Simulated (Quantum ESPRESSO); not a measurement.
# Collinear magnetic orders of LaCrAsO with Quantum ESPRESSO

Wanted: the moments of LaCrAsO and the energy of each order that was tried.

Main program and level: Quantum ESPRESSO 7.5; PBE; plane waves with GBRV 1.5 PBE potentials, no spin-orbit coupling.

### Step 1. Set-up

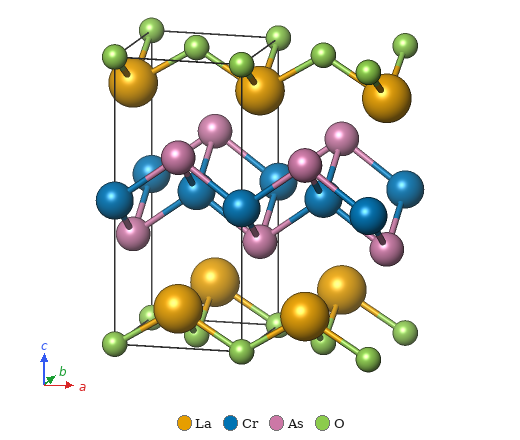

The starting structure, seen slightly off an axis (lanthanum orange, chromium blue, arsenic pink, oxygen green). 2×1×1 cells are drawn. Some periodic images of atoms are drawn too.

The cell comes from the Crystallography Open Database.

### Step 2. Start 1: ferro ++

The signs are those of the starting moments on the seeded atoms, the atoms that are given a moment.

pw.in

```
&CONTROL
  calculation = 'scf'
  prefix = 'pwscf'
  outdir = './tmp'
  pseudo_dir = './pseudo'
  disk_io = 'nowf'
/
&SYSTEM
  ibrav = 0
  celldm(1) = 8
  nat = 8
  ntyp = 4
  ecutwfc = 40
  ecutrho = 280
  nbnd = 51
  occupations = 'smearing'
  smearing = 'fd'
  degauss = 0.00734986
  nspin = 2
  starting_magnetization(1) = 0
  starting_magnetization(2) = 0.1786
  starting_magnetization(3) = 0
  starting_magnetization(4) = 0
/
&ELECTRONS
  conv_thr = 1.6d-08
  electron_maxstep = 150
  mixing_beta = 0.3
/
ATOMIC_SPECIES
La    138.9055 la_pbe_v1.uspp.F.UPF
Cr     51.9961 cr_pbe_v1.5.uspp.F.UPF
As     74.9216 as_pbe_v1.uspp.F.UPF
O      15.9990 o_pbe_v1.2.uspp.F.UPF
CELL_PARAMETERS alat
   0.9545951518547    0.0000000000000    0.0000000000000
   0.0000000000000    0.9545951518547    0.0000000000000
   0.0000000000000    0.0000000000000    2.1227057342156
ATOMIC_POSITIONS crystal
La      0.5000000000    0.0000000000    0.1365000000
La      0.0000000000    0.5000000000    0.8635000000
Cr      0.0000000000    0.0000000000    0.5000000000
Cr      0.5000000000    0.5000000000    0.5000000000
As      0.5000000000    0.0000000000    0.6625000000
As      0.0000000000    0.5000000000    0.3375000000
O       0.0000000000    0.0000000000    0.0000000000
O       0.5000000000    0.5000000000    0.0000000000
K_POINTS automatic
8 8 4 0 0 0
```

Run with:

```
$ OMP_NUM_THREADS=1 mpirun -n 4 pw.x -nk 4 -in pw.in > pw.out
```

Log:

```text
Program PWSCF v.7.5 starts

     Message from routine setup:
     using ibrav=0 with symmetry is DISCOURAGED, use correct ibrav instead

     K-points division:     npool     =       4
     Subspace diagonalization in iterative solution of the eigenvalue problem:

     G-vector sticks info
     --------------------
     sticks:   dense  smooth     PW     G-vecs:    dense   smooth      PW
     Sum        1305     749    221                78387    33913    5601

     Using Slab Decomposition

     bravais-lattice index     =            0
     lattice parameter (alat)  =       8.0000  a.u.
     unit-cell volume          =     990.3717 (a.u.)^3
     number of atoms/cell      =            8
     number of atomic types    =            4
     number of electrons       =        72.00
     number of Kohn-Sham states=           51
     kinetic-energy cutoff     =      40.0000  Ry
     charge density cutoff     =     280.0000  Ry
     scf convergence threshold =      1.6E-08
     mixing beta               =       0.3000
     number of iterations used =            8  plain     mixing
     Exchange-correlation= SLA  PW   PBE  PBE
                           (   1   4   3   4   0   0   0)

     celldm(1)=   8.000000  celldm(2)=   0.000000  celldm(3)=   0.000000
     celldm(4)=   0.000000  celldm(5)=   0.000000  celldm(6)=   0.000000

     crystal axes: (cart. coord. in units of alat)
               a(1) = (   0.954595   0.000000   0.000000 )
               a(2) = (   0.000000   0.954595   0.000000 )
               a(3) = (   0.000000   0.000000   2.122706 )

     reciprocal axes: (cart. coord. in units 2 pi/alat)
               b(1) = (  1.047565  0.000000  0.000000 )
               b(2) = (  0.000000  1.047565  0.000000 )
               b(3) = (  0.000000  0.000000  0.471097 )

     PseudoPot. # 1 for La read from file:
     la_pbe_v1.uspp.F.UPF
     Pseudo is Ultrasoft + core correction, Zval = 11.0
     Generated by new atomic code, or converted to UPF format
     Using radial grid of  995 points,  8 beta functions with:
                l(1) =   0
                l(2) =   0
                l(3) =   1
                l(4) =   1
                l(5) =   2
                l(6) =   2
                l(7) =   3
                l(8) =   3
     Q(r) pseudized with  8 coefficients,  rinner =    1.700   1.700   1.700
                                                       1.700   1.700   1.700
                                                       1.700

     PseudoPot. # 2 for Cr read from file:
     cr_pbe_v1.5.uspp.F.UPF
     Pseudo is Ultrasoft + core correction, Zval = 14.0
     Generated by new atomic code, or converted to UPF format
     Using radial grid of  857 points,  6 beta functions with:
                l(1) =   0
                l(2) =   0
                l(3) =   1
                l(4) =   1
                l(5) =   2
                l(6) =   2
     Q(r) pseudized with  8 coefficients,  rinner =    0.950   0.950   0.950
                                                       0.950   0.950

     PseudoPot. # 3 for As read from file:
     as_pbe_v1.uspp.F.UPF
     Pseudo is Ultrasoft + core correction, Zval =  5.0
     Generated by new atomic code, or converted to UPF format
     Using radial grid of  875 points,  6 beta functions with:
                l(1) =   0
                l(2) =   0
                l(3) =   1
                l(4) =   1
                l(5) =   2
                l(6) =   2
     Q(r) pseudized with  8 coefficients,  rinner =    1.300   1.300   1.300
                                                       1.300   1.300

     PseudoPot. # 4 for O  read from file:
     o_pbe_v1.2.uspp.F.UPF
     Pseudo is Ultrasoft + core correction, Zval =  6.0
     Generated by new atomic code, or converted to UPF format
     Using radial grid of  737 points,  5 beta functions with:
                l(1) =   0
                l(2) =   0
                l(3) =   1
                l(4) =   1
                l(5) =   2
     Q(r) pseudized with  8 coefficients,  rinner =    0.900   0.900   0.900
                                                       0.900   0.900

     atomic species   valence    mass     pseudopotential
     La               11.00   138.90550     La( 1.00)
     Cr               14.00    51.99610     Cr( 1.00)
     As                5.00    74.92160     As( 1.00)
     O                 6.00    15.99900     O ( 1.00)

     Starting magnetic structure
     atomic species   magnetization
     La              0.000
     Cr              0.179
     As              0.000
     O               0.000

     16 Sym. Ops., with inversion, found ( 8 have fractional translation)

   Cartesian axes

     site n.     atom                  positions (alat units)
         1        La     tau(   1) = (   0.4772976   0.0000000   0.2897493  )
         2        La     tau(   2) = (   0.0000000   0.4772976   1.8329564  )
         3        Cr     tau(   3) = (   0.0000000   0.0000000   1.0613529  )
         4        Cr     tau(   4) = (   0.4772976   0.4772976   1.0613529  )
         5        As     tau(   5) = (   0.4772976   0.0000000   1.4062925  )
         6        As     tau(   6) = (   0.0000000   0.4772976   0.7164132  )
         7        O      tau(   7) = (   0.0000000   0.0000000   0.0000000  )
         8        O      tau(   8) = (   0.4772976   0.4772976   0.0000000  )

     number of k points=    45  Fermi-Dirac smearing, width (Ry)=  0.0073
                       cart. coord. in units 2pi/alat
        k(    1) = (   0.0000000   0.0000000   0.0000000), wk =   0.0039062
        k(    2) = (   0.0000000   0.0000000   0.1177742), wk =   0.0078125
        k(    3) = (   0.0000000   0.0000000  -0.2355484), wk =   0.0039062
        k(    4) = (   0.0000000   0.1309456   0.0000000), wk =   0.0156250
        k(    5) = (   0.0000000   0.1309456   0.1177742), wk =   0.0312500
        [... 40 further k-points ...]

     Dense  grid:    78387 G-vectors     FFT dimensions: (  48,  48,  96)

     Smooth grid:    33913 G-vectors     FFT dimensions: (  32,  32,  72)

     Check: negative core charge=   -0.000002
     Generating pointlists ...
     new r_m :   0.2303 (alat units)  1.8426 (a.u.) for type    1
     new r_m :   0.2429 (alat units)  1.9434 (a.u.) for type    2
     new r_m :   0.2429 (alat units)  1.9434 (a.u.) for type    3
     new r_m :   0.2303 (alat units)  1.8426 (a.u.) for type    4

     Initial potential from superposition of free atoms

     starting charge      69.9353, renormalised to      72.0000

     negative rho (up, down):  7.360E-02 7.308E-02
     Starting wfcs are   76 randomized atomic wfcs

     Self-consistent Calculation

     iteration #  1     ecut=    40.00 Ry     beta= 0.30
     Davidson diagonalization with overlap
     ethr =  1.00E-02,  avg # of iterations =  5.4

     negative rho (up, down):  7.085E-02 7.082E-02

     total energy              =    -667.94319543 Ry
     estimated scf accuracy    <      73.25412922 Ry

     total magnetization       =     1.92 Bohr mag/cell
     absolute magnetization    =     2.31 Bohr mag/cell

     iteration #  2     ecut=    40.00 Ry     beta= 0.30
     Davidson diagonalization with overlap
     ethr =  1.00E-02,  avg # of iterations =  7.7

     negative rho (up, down):  8.989E-04 9.404E-04

     total energy              =    -685.78507854 Ry
     estimated scf accuracy    <     413.01864644 Ry

     total magnetization       =     2.38 Bohr mag/cell
     absolute magnetization    =     2.42 Bohr mag/cell

     iteration #  3     ecut=    40.00 Ry     beta= 0.30
     Davidson diagonalization with overlap
     ethr =  1.00E-02,  avg # of iterations =  6.2

     negative rho (up, down):  7.868E-03 9.883E-03

     total energy              =    -702.09471273 Ry
     estimated scf accuracy    <      53.35701334 Ry

     total magnetization       =     0.29 Bohr mag/cell
     absolute magnetization    =     0.32 Bohr mag/cell

     [... further iterations left out ...]

     iteration # 21     ecut=    40.00 Ry     beta= 0.30
     Davidson diagonalization with overlap
     ethr =  1.15E-09,  avg # of iterations =  5.1

     negative rho (up, down):  4.851E-02 5.399E-02

     total energy              =    -702.01174838 Ry
     estimated scf accuracy    <       0.00000029 Ry

     total magnetization       =     4.71 Bohr mag/cell
     absolute magnetization    =     5.34 Bohr mag/cell

     iteration # 22     ecut=    40.00 Ry     beta= 0.30
     Davidson diagonalization with overlap
     ethr =  4.00E-10,  avg # of iterations =  4.6

     negative rho (up, down):  4.854E-02 5.401E-02

     total energy              =    -702.01174906 Ry
     estimated scf accuracy    <       0.00000041 Ry

     total magnetization       =     4.71 Bohr mag/cell
     absolute magnetization    =     5.35 Bohr mag/cell

     iteration # 23     ecut=    40.00 Ry     beta= 0.30
     Davidson diagonalization with overlap
     ethr =  4.00E-10,  avg # of iterations =  4.1

     negative rho (up, down):  4.853E-02 5.401E-02

     total energy              =    -702.01174920 Ry
     estimated scf accuracy    <       0.00000006 Ry

     total magnetization       =     4.71 Bohr mag/cell
     absolute magnetization    =     5.35 Bohr mag/cell

     iteration # 24     ecut=    40.00 Ry     beta= 0.30
     Davidson diagonalization with overlap
     ethr =  8.48E-11,  avg # of iterations =  3.9

     negative rho (up, down):  4.853E-02 5.401E-02

     Magnetic moment per site  (integrated on atomic sphere of radius R)
     atom   1 (R=0.230)  charge=  6.1733  magn= -0.0034
     atom   2 (R=0.230)  charge=  6.1733  magn= -0.0034
     atom   3 (R=0.243)  charge= 12.1271  magn=  2.2051
     atom   4 (R=0.243)  charge= 12.1271  magn=  2.2051
     atom   5 (R=0.243)  charge=  2.8690  magn= -0.0865
     atom   6 (R=0.243)  charge=  2.8690  magn= -0.0865
     atom   7 (R=0.230)  charge=  6.2797  magn=  0.0004
     atom   8 (R=0.230)  charge=  6.2797  magn=  0.0004

     End of self-consistent calculation

     [... lines left out ...]
     the Fermi energy is    11.7133 ev

!    total energy              =    -702.01174923 Ry
     estimated scf accuracy    <          1.8E-09 Ry
     smearing contrib. (-TS)   =      -0.00902637 Ry
     internal energy E=F+TS    =    -702.00272286 Ry

     The total energy is F=E-TS. E is the sum of the following terms:
     one-electron contribution =    -268.27880417 Ry
     hartree contribution      =     169.93293037 Ry
     xc contribution           =    -221.80589080 Ry
     ewald contribution        =    -381.85095826 Ry

     total magnetization       =     4.71 Bohr mag/cell
     absolute magnetization    =     5.35 Bohr mag/cell

     convergence has been achieved in  24 iterations

=------------------------------------------------------------------------------=
   JOB DONE.
=------------------------------------------------------------------------------=
```

It took 9.5 min on 4 MPI ranks of Arm Neoverse N1, shared host; peak memory 1.6 GiB; 38 min of CPU time.

Spin moment in the atom's sphere by atom:

```csv
atom,spin moment in the atom's sphere (μB)
La1,0.00
La2,0.00
Cr3,2.21
Cr4,2.21
As5,-0.09
As6,-0.09
O7,0.00
O8,0.00
```

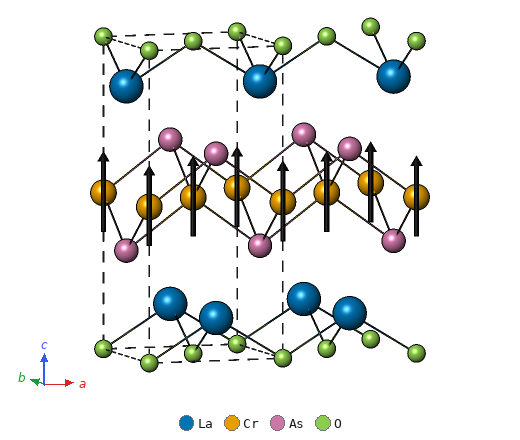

Spin moment in the atom's sphere as arrows, the longest 2.21 μB. Up and down stand for the sign. Arrows give size and sign along the axis of quantisation, drawn up and down the page. 2×1×1 cells are drawn. Some periodic images of atoms are drawn too.

Numbers from this step:

| Property | Result |
| --- | --- |
| smearing term TS | 0.1228 eV |
| magnetization | 4.712 μB |
| absolute magnetization | 5.345 μB |
| final state | ferromagnetic |

### Step 3. Start 2: antiferro q=(0,1/2,0) +−+−

This order needs a doubled cell of 16 atoms. The wavevector q is in fractions of the reciprocal vectors of the crystal's primitive cell, as the cells of these inputs are built from it; moments change sign between cells as cos(2π q·R).

pw.in

```
&CONTROL
  calculation = 'scf'
  prefix = 'pwscf'
  outdir = './tmp'
  pseudo_dir = './pseudo'
  disk_io = 'nowf'
/
&SYSTEM
  ibrav = 0
  celldm(1) = 8
  nat = 16
  ntyp = 5
  ecutwfc = 40
  ecutrho = 280
  nbnd = 92
  occupations = 'smearing'
  smearing = 'fd'
  degauss = 0.00734986
  nspin = 2
  starting_magnetization(1) = 0
  starting_magnetization(2) = 0.1786
  starting_magnetization(3) = -0.1786
  starting_magnetization(4) = 0
  starting_magnetization(5) = 0
/
&ELECTRONS
  conv_thr = 3.2d-08
  electron_maxstep = 150
  mixing_beta = 0.3
/
ATOMIC_SPECIES
La    138.9055 la_pbe_v1.uspp.F.UPF
Cr1    51.9961 cr_pbe_v1.5.uspp.F.UPF
Cr2    51.9961 cr_pbe_v1.5.uspp.F.UPF
As     74.9216 as_pbe_v1.uspp.F.UPF
O      15.9990 o_pbe_v1.2.uspp.F.UPF
CELL_PARAMETERS alat
   0.9545951518547    0.0000000000000    0.0000000000000
   0.0000000000000    1.9091903037094    0.0000000000000
   0.0000000000000    0.0000000000000    2.1227057342156
ATOMIC_POSITIONS crystal
La      0.5000000000    0.0000000000    0.1365000000
La      0.5000000000    0.5000000000    0.1365000000
La      0.0000000000    0.2500000000    0.8635000000
La      0.0000000000    0.7500000000    0.8635000000
Cr1     0.0000000000    0.0000000000    0.5000000000
Cr2     0.0000000000    0.5000000000    0.5000000000
Cr1     0.5000000000    0.2500000000    0.5000000000
Cr2     0.5000000000    0.7500000000    0.5000000000
As      0.5000000000    0.0000000000    0.6625000000
As      0.5000000000    0.5000000000    0.6625000000
As      0.0000000000    0.2500000000    0.3375000000
As      0.0000000000    0.7500000000    0.3375000000
O       0.0000000000    0.0000000000    0.0000000000
O       0.0000000000    0.5000000000    0.0000000000
O       0.5000000000    0.2500000000    0.0000000000
O       0.5000000000    0.7500000000    0.0000000000
K_POINTS automatic
8 4 4 0 0 0
```

Log:

```text
     [... lines left out ...]
Program PWSCF v.7.5 starts
     [... lines left out ...]
     number of atoms/cell      =           16
     [... lines left out ...]
     number of electrons       =       144.00
     number of Kohn-Sham states=           92
     kinetic-energy cutoff     =      40.0000  Ry
     charge density cutoff     =     280.0000  Ry
     scf convergence threshold =      3.2E-08
     [... lines left out ...]
      4 Sym. Ops., with inversion, found ( 2 have fractional translation)
     [... lines left out ...]
     number of k points=    50  Fermi-Dirac smearing, width (Ry)=  0.0073
     [... lines left out ...]
     iteration # 21     ecut=    40.00 Ry     beta= 0.30
     [... lines left out ...]
[key lines of the parts left out:]
total energy              =   -1404.02053407 Ry
total magnetization       =     0.03 Bohr mag/cell
```

Elapsed: 48 min, on 4 MPI ranks; peak memory 3.3 GiB.

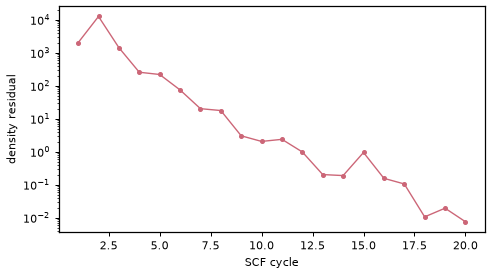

Residual by cycle in this run.

The run was cut off at its time limit.

After 20 cycles the residual stands at 0.0075.

### Step 4. Run 3, typed as antiferro +−

pw.in

```
&CONTROL
  calculation = 'scf'
  prefix = 'pwscf'
  outdir = './tmp'
  pseudo_dir = './pseudo'
  disk_io = 'nowf'
/
&SYSTEM
  ibrav = 0
  celldm(1) = 8
  nat = 8
  ntyp = 5
  ecutwfc = 40
  ecutrho = 280
  nbnd = 48
  occupations = 'smearing'
  smearing = 'fd'
  degauss = 0.00734986
  nspin = 2
  starting_magnetization(1) = 0
  starting_magnetization(2) = 0.1786
  starting_magnetization(3) = -0.1786
  starting_magnetization(4) = 0
  starting_magnetization(5) = 0
/
&ELECTRONS
  conv_thr = 1.6d-08
  electron_maxstep = 150
  mixing_beta = 0.3
/
ATOMIC_SPECIES
La    138.9055 la_pbe_v1.uspp.F.UPF
Cr1    51.9961 cr_pbe_v1.5.uspp.F.UPF
Cr2    51.9961 cr_pbe_v1.5.uspp.F.UPF
As     74.9216 as_pbe_v1.uspp.F.UPF
O      15.9990 o_pbe_v1.2.uspp.F.UPF
CELL_PARAMETERS alat
   0.9545951518547    0.0000000000000    0.0000000000000
   0.0000000000000    0.9545951518547    0.0000000000000
   0.0000000000000    0.0000000000000    2.1227057342156
ATOMIC_POSITIONS crystal
La      0.5000000000    0.0000000000    0.1365000000
La      0.0000000000    0.5000000000    0.8635000000
Cr1     0.0000000000    0.0000000000    0.5000000000
Cr2     0.5000000000    0.5000000000    0.5000000000
As      0.5000000000    0.0000000000    0.6625000000
As      0.0000000000    0.5000000000    0.3375000000
O       0.0000000000    0.0000000000    0.0000000000
O       0.5000000000    0.5000000000    0.0000000000
K_POINTS automatic
8 8 4 0 0 0
```

Log:

```text
     [... lines left out ...]
Program PWSCF v.7.5 starts
     [... lines left out ...]
     number of atoms/cell      =            8
     [... lines left out ...]
     number of electrons       =        72.00
     number of Kohn-Sham states=           48
     kinetic-energy cutoff     =      40.0000  Ry
     charge density cutoff     =     280.0000  Ry
     scf convergence threshold =      1.6E-08
     [... lines left out ...]
      8 Sym. Ops. (no inversion) found
     [... lines left out ...]
     number of k points=    45  Fermi-Dirac smearing, width (Ry)=  0.0073
     [... lines left out ...]
     iteration # 24     ecut=    40.00 Ry     beta= 0.30
     [... lines left out ...]
     Magnetic moment per site  (integrated on atomic sphere of radius R)
     atom   1 (R=0.230)  charge=  6.1728  magn= -0.0000
     atom   2 (R=0.230)  charge=  6.1728  magn= -0.0000
     atom   3 (R=0.243)  charge= 12.1141  magn=  2.4685
     atom   4 (R=0.243)  charge= 12.1143  magn= -2.4684
     atom   5 (R=0.243)  charge=  2.8770  magn=  0.0000
     atom   6 (R=0.243)  charge=  2.8770  magn=  0.0000
     atom   7 (R=0.230)  charge=  6.2790  magn= -0.0081
     atom   8 (R=0.230)  charge=  6.2794  magn=  0.0081
     [... lines left out ...]
     the Fermi energy is    11.4533 ev
!    total energy              =    -702.03107835 Ry
     estimated scf accuracy    <          9.4E-09 Ry
     smearing contrib. (-TS)   =      -0.00913949 Ry
     [... lines left out ...]
     total magnetization       =     0.00 Bohr mag/cell
     absolute magnetization    =     5.94 Bohr mag/cell
     convergence has been achieved in  24 iterations
```

Wall time 7.9 min (4 MPI ranks); peak memory 1.5 GiB.

Spin moment in the atom's sphere by atom:

```csv
atom,spin moment in the atom's sphere (μB)
La1,0.00
La2,0.00
Cr3,2.47
Cr4,-2.47
As5,0.00
As6,0.00
O7,-0.01
O8,0.01
```

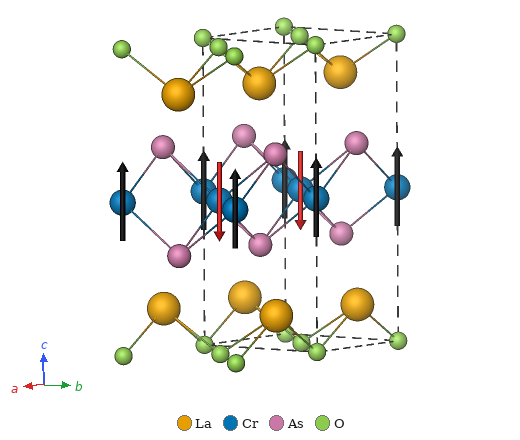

Spin moment in the atom's sphere as arrows, the longest 2.47 μB. Up and down stand for the sign. Arrows give size and sign along the axis of quantisation, drawn up and down the page. The two directions have two colours. 2×1×1 cells are drawn. Some periodic images of atoms are drawn too.

Read from the output:

```
smearing term TS       : 0.1243 eV
magnetization          : 0 μB
absolute magnetization : 5.942 μB
final state            : antiferromagnetic
```

(Part 1 of 2 ends here.)

[Logs and program files are shortened in this print: banners, set-up blocks, solver, clock and traceback lines can be left out without a mark of their own.]

[Logs are printed without paths, hosts, clocks, repeated set-up lines and the standing remarks that a program may print on its own settings, such as how far it seeks lower states.]

[Hosts, paths, dates, database ids (printed as entryN), source tags and the programs' standing remarks are cut or masked in the printed files.]

[Where a cell is said to come from a database of computed structures, the database is the Materials Project.]
